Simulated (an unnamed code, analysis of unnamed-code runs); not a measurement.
# Where V_S (site 2) puts its levels in the gap of Li9S3N (Pm-3m)

Wanted: the transition levels of a vacancy in Li9S3N (Pm-3m), from a cell of 208 host atoms with 1 S taken out.

Program: the unnamed code. Level of theory: place-levels on PBEsol runs: charge-transition levels and formation energies with image-charge correction and potential alignment at the atomic sites. Results are calculated unless marked as measured.

## 1. The structure

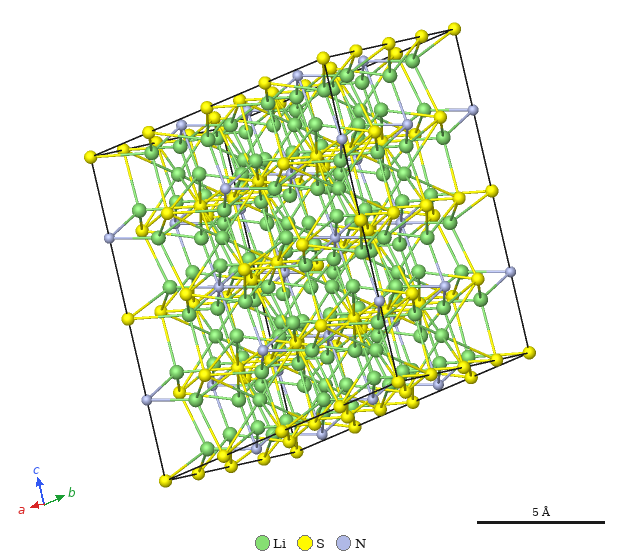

Start, viewed slightly off an axis; lithium green, sulfur yellow, nitrogen light blue. Some periodic images of atoms are drawn too.

The cell holds 207 atoms: 144 Li, 47 S and 16 N. Cell: a = 15.428 Å, b = 15.428 Å, c = 15.428 Å, α = 60.0°, β = 60.0°, γ = 60.0°. It derives from Li9S3N (space group Pm-3m). Nearest the centre at fractional (0.250, 0.750, 0.500): Li90 at 2.48 Å, Li69 at 2.48 Å, Li94 at 2.48 Å, Li60 at 2.48 Å, Li61 at 2.48 Å, Li79 at 2.48 Å, Li83 at 2.48 Å, Li56 at 2.48 Å.

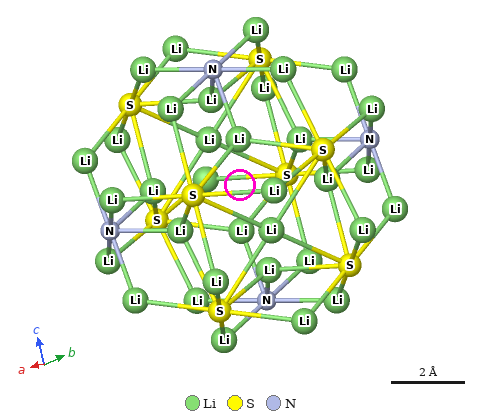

The atoms within 5 Å of the centre. A ring marks the centre wherever it is empty.

The host's dielectric constants go in as inputs: 4.54 for the electrons alone, 11.18 with the ions, from a response run on this crystal (DFPT, PBEsol) at that run's own cell.

The cell's shortest repeat is 15.4 Å.

## 2. What was run first

Levels follow from differences of total energies between charge states, each relaxed by itself.

Each atom starts 0.03 Å or so off its site in a random direction: a symmetric start keeps its symmetry, and would miss off-centre moves and Jahn–Teller distortions. Forces are taken at the zone centre alone. The cell holds 1 electron fewer than the neutral one, with a uniform background that keeps it neutral on the whole. The electron count is odd, so at least one spin is unpaired; this run locks the moment at 1 μB.

The sampling was tested on the host first: at the k-points planned (1x1x1 Gamma-centred) its energy lies 0.004 eV an atom from the dense-mesh value, under the bound of 0.02 eV set for this test; that bounds the host's error, not the defect's.

One of the inputs; charge, spin and start change from state to state.

File qp1_M1.relax_smeared/input.yaml:

```yaml
crystal:
  lattice:
    - [0.0, 5.45472802, 5.45472802]
    - [5.45472802, 0.0, 5.45472802]
    - [5.45472802, 5.45472802, 0.0]
  atoms:
    - { symbol: Li, position: [0.10848137, 0.6745559, 0.10848137] }
    - { symbol: Li, position: [0.60848137, 0.1745559, 0.60848137] }
    - { symbol: Li, position: [0.10848137, 0.10848137, 0.10848137] }
    - { symbol: Li, position: [0.60848137, 0.60848137, 0.60848137] }
    - { symbol: Li, position: [0.39151863, 0.39151863, 0.39151863] }
    - { symbol: Li, position: [0.89151863, 0.89151863, 0.89151863] }
    - { symbol: Li, position: [0.39151863, 0.8254441, 0.39151863] }
    - { symbol: Li, position: [0.89151863, 0.3254441, 0.89151863] }
    - { symbol: Li, position: [0.3254441, 0.89151863, 0.89151863] }
    - { symbol: Li, position: [0.8254441, 0.39151863, 0.39151863] }
    - { symbol: Li, position: [0.10848137, 0.10848137, 0.6745559] }
    - { symbol: Li, position: [0.60848137, 0.60848137, 0.1745559] }
    - { symbol: Li, position: [0.25, 0.25, 0.25] }
    - { symbol: Li, position: [0.75, 0.75, 0.75] }
    - { symbol: Li, position: [0.1745559, 0.60848137, 0.60848137] }
    - { symbol: Li, position: [0.6745559, 0.10848137, 0.10848137] }
    - { symbol: Li, position: [0.39151863, 0.39151863, 0.8254441] }
    - { symbol: Li, position: [0.89151863, 0.89151863, 0.3254441] }
    - { symbol: S, position: [0.0, 0.0, 0.5] }
    - { symbol: S, position: [0.5, 0.5, 0.0] }
    - { symbol: S, position: [0.0, 0.5, 0.5] }
    - { symbol: S, position: [0.5, 0.0, 0.0] }
    - { symbol: S, position: [0.0, 0.5, 0.0] }
    - { symbol: S, position: [0.5, 0.0, 0.5] }
    - { symbol: "N", position: [0.0, 0.0, 0.0] }
    - { symbol: "N", position: [0.5, 0.5, 0.5] }
  supercell: [2, 2, 2]
  defects: [{ vacancy: 97 }]
total_charge: 1
basis:
  ecutwfc: 420
  xc_grid: 2
hamiltonian:
  xc: pbesol
kpoints:
  mp_grid: { grid: [1, 1, 1] }
magnetization:
  spin_polarized: true
  initial_magnetization: 1
  spin_locking: { lock_magnetization: hard }
scf:
  occupations: { method: fermi_dirac, width: 0.01 }
  max_iter: 60
output:
  forces: true
  charged_corrections: { epsilon: 4.54, static_epsilon: 11.18 }
relax:
  f_tol: 0.01
  max_steps: 80
  random_displacement: { amplitude: 0.03, seed: 7 }
checkpoint:
  write: "../qp1_M1.relax_smeared.run"
  compress: false
  write_wavefunctions: true
  write_every: 100000
```

Command:

```sh
> dft run input.yaml --threads 4 --pin off --max-ram 15073MiB --backend cpu --events-out ev --progress --plain --runs-dir out
```

The run of this state that the levels use, under PBEsol:

File qp1_M1.point/input.yaml:

```yaml
crystal:
  checkpoint: "../qp1_M1.relax_smeared.run"
  host: checkpoint
total_charge: 1
basis:
  ecutwfc: 420
  xc_grid: 2
hamiltonian:
  xc: pbesol
kpoints:
  mp_grid: { grid: [1, 1, 1] }
magnetization:
  spin_polarized: true
  initial_magnetization: 1
  spin_locking: { lock_magnetization: hard }
scf:
  occupations: { method: fermi_dirac, width: 0.01 }
  max_iter: 60
output:
  forces: true
  eigenvalues: true
  charged_corrections:
    epsilon: 4.54
    static_epsilon: 11.18
    defect_position: [0.25, 0.75, 0.5]
  eigenstates: { localisation: true }
  populations: true
  efg: {}
  band_densities: [{ bands: [v1, v1] }, { bands: [c1, c1] }]
  write_density: true
  write_potential: true
  volumetric_format: npy
  elf: true
checkpoint:
  read: "../qp1_M1.relax_smeared.run"
  write: "../qp1_M1.point.run"
  compress: false
  write_wavefunctions: false
  write_every: 100000
```

Relaxations under PBEsol at the zone centre alone; times on 4 threads of Arm Neoverse V1, shared host:

```tsv
charge	moment (μB)	occupations	outcome	steps	largest displacement against the far atoms (Å)	time
+1	1	fermi-dirac	converged	4	0.19	6.7 min
0	0	fermi-dirac	converged	4	0.13	3.3 min
```

Single points under PBEsol at the zone centre alone; times on 4 threads of Arm Neoverse V1, shared host:

```tsv
charge	moment (μB)	occupations	outcome	time
+1	1	fermi-dirac	converged	2.1 min
0	0	fermi-dirac	converged	80 s
```

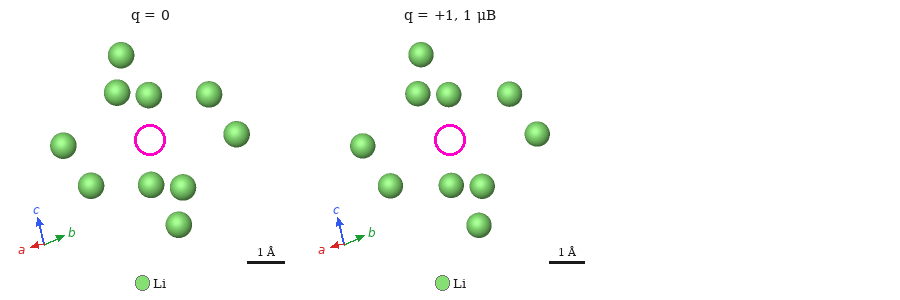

The structures near the centre after relaxation with PBEsol, by charge. A ring marks the centre wherever it is empty. Bonds to atoms that aren't drawn are left out.

Distances (Å) from the ideal centre to the nearest atoms after relaxation with PBEsol:

```tsv
charge	moment (μB)	1.	2.	3.	4.	5.	6.
0	0	Li 2.47	Li 2.47	Li 2.47	Li 2.47	Li 2.47	Li 2.47
+1	1	Li 2.60	Li 2.60	Li 2.60	Li 2.60	Li 2.60	Li 2.60
```

## 3. place-levels, PBEsol

A charged cell interacts with its images and the background, and its potential has another zero than the host's. place-levels removes the first by a point-charge model, screened by the static dielectric constant since the ions have relaxed around the charge, and the second by comparing potentials at atoms far from the defect.

The host is a run of the defect-free crystal in the same cutoffs, grids and k-points, so that basis and sampling errors cancel in part in the differences. Its band edges come from a run of the primitive cell that searches the zone for them. The host is run in a cell of 26 atoms on a matching mesh. Chemical potentials are energies per atom of S (S12 rings, Pnnm, not the stable S8 form), run with the same functional and cutoff.

File levels.point.yaml:

```yaml
host:
  run: host.point.run
  levels_from: { run: edges.point.run }
states: [qp1_M1.point.run, q0.point.run]
geometry_from:
  qp1_M1.point.run: qp1_M1.relax_smeared.run
  q0.point.run: q0.relax_smeared.run
  host.point.run: host.relax.run
chemical_potentials:
  S:
    energy: -884.879081
    dataset: "<sha256 of the dataset>"
epsilon: 4.54
static_epsilon: 11.18
vertical:
  - { from: qp1_M1.point.run, to: qp1_M1.point_neutral.run }
```

Command:

```sh
> dft place-levels levels.point.yaml -- --threads 4 --pin off --max-ram 15073MiB
```

Numbers of over 12 decimals in the logs are rounded to 6 here.

The program printed:

```text
[... repeated set-up lines and file paths are left out, and long positions are rounded to six places ...]
(+1/0) 1.202 eV above the valence edge, 1.164 eV under the conduction edge
formation energy of charge +1: +3.249 eV with the Fermi level at the valence edge
formation energy of charge 0: +4.451 eV with the Fermi level at the valence edge
vertical +1 to 0: no energy, since no alignment is typed
  the change from vertical[0].from (qp1_M1.point.run) to vertical[0].to (qp1_M1.point_neutral.run): by its potential at epsilon 4.54 it stands at 0.250 0.750 0.500, with an rms radius of about 2.7 Å (1.6 1.6 1.6 Å across the planes of the cell's vectors); [...]
  edges by pbesol of host.levels_from (edges.point.run), its mesh sampled to repeats of 27.27 Å (the valence edge -0.009 eV and the conduction edge -0.003 eV from those of the host's own run), gap 2.365 eV; the host is sampled to repeats of 15.43 Å
  the defect's cells are sampled to repeats of 15.43 Å, like sampling
  charge +1: -77098.6959 eV with its correction of +0.057 eV, at epsilon 11.18, aligned at sites: -0.0779 eV, mean over 67 atomic sites at or beyond 7.71 Å from the defect at [0.2500, 0.7500, 0.5000], with +0.000000 for the charge's moments and without [...]
  charge 0: +0.000 eV for its dipole among its images, +0.000 omitted
  of states[0] (qp1_M1.point.run): its only k-point is the zone centre, where a defect's energies can be off by tenths of an eV or more: see "From the zone centre to a mesh" in the quickstart
  of states[1] (q0.point.run): its only k-point is the zone centre, where a defect's energies can be off by tenths of an eV or more: see "From the zone centre to a mesh" in the quickstart
  of vertical[0].from (qp1_M1.point.run): its only k-point is the zone centre, where a defect's energies can be off by tenths of an eV or more: see "From the zone centre to a mesh" in the quickstart
  of vertical[0].to (qp1_M1.point_neutral.run): its only k-point is the zone centre, where a defect's energies can be off by tenths of an eV or more: see "From the zone centre to a mesh" in the quickstart
```

It took 0.54 s on 4 threads of Arm Neoverse V1, shared host.

Levels between the charges placed, in eV above the valence top:

```tsv
	gap (eV)	(+1/0)
PBEsol	2.37	1.20
```

Corrections by state:

```tsv
charge	moment (μB)	image terms and alignment (eV)	band filling (eV)	ε used	over the lowest of its charge, as the program ranks them, band filling apart (eV)
+1	1.0	0.057	-	11.18	0.000
0	0.0	0.000	-	-	0.000
```

The charged structures listed were also run neutral, and place-levels reads from each pair, by the potential or the spins, how wide the charge is by which they differ; that can be the carrier of either run.

```tsv
charge	rms radius (Å)	spread where it is widest against the cell (Å)	wide from (Å)	reading
+1	2.7	1.56	2.18	narrow
```

The neutral runs of these pairs need not share the spin of the lowest neutral state, and very wide values only mean spread over the cell.

From the program's caveats on the states, each cut to its opening words:

- charge +1 (1 μB), 0: its only k-point is the zone centre, where a defect's energies can be off by tenths of an eV or more

Chemical potentials of the elements' reference phases, run alike. Formation energy by charge state (elemental references; gap 2.37 eV):

```tsv
charge	at valence top (eV)	at conduction bottom (eV)	correction included (eV)
+1	3.25	5.61	0.06
0	4.45	4.45	0.00
```

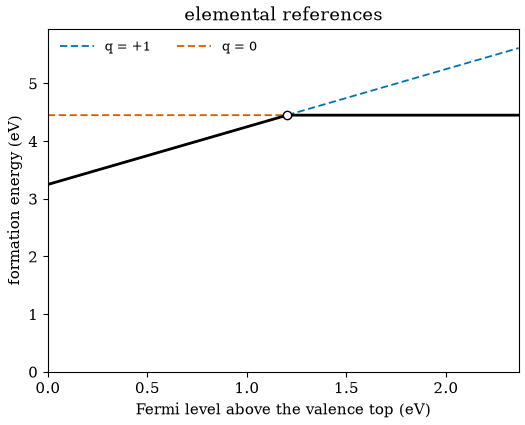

Formation energy against Fermi level; the thick line follows the lowest charge state and circles mark the transition levels.

## 4. What came out

```json
{
 "gap of the host": "2.37 eV (PBEsol)",
 "level (plus 1/0)": "1.20 eV above the valence top",
 "lowest of the charges placed, just above the valence top (0.02 eV)": "+1",
 "lowest of the charges placed, just below the conduction bottom (0.02 eV)": "0",
 "lowest formation energy at mid-gap of the charges run, elemental references": "4.43 eV"
}
```

What this shows: Of the charges placed (0 and +1), the lowest changes at 1.20 eV (+1/0) above the valence top, in a gap of 2.37 eV. Charges above +1 and below 0 were not placed, so these runs say nothing of levels that involve them. States placed: +1 at 1 μB; 0 at 0 μB. Other spin states or structures, where not listed, weren't placed. Keep in mind: PBEsol makes the gap too small and tends to spread out bound carriers; where a gas molecule sets a chemical potential or the host's formation energy, its binding is uncorrected.

[Logs are printed without paths, hosts, clocks, repeated set-up lines and the standing remarks that a program may print on its own settings, such as how far it seeks lower states.]

[Hosts, paths, dates, database ids (printed as entryN), source tags and the programs' standing remarks are cut or masked in the printed files.]

[Where a table of states has a column of steps, it counts the stored structures, which are thinned; the runs took as many ionic steps or more.]

[A defect's name tells the site on which it was built; relaxed atoms can leave that site.]

[For some hosts the program warned that the k-mesh of the response run may be too coarse for force constants and the static dielectric constant; such warnings are not shown here.]
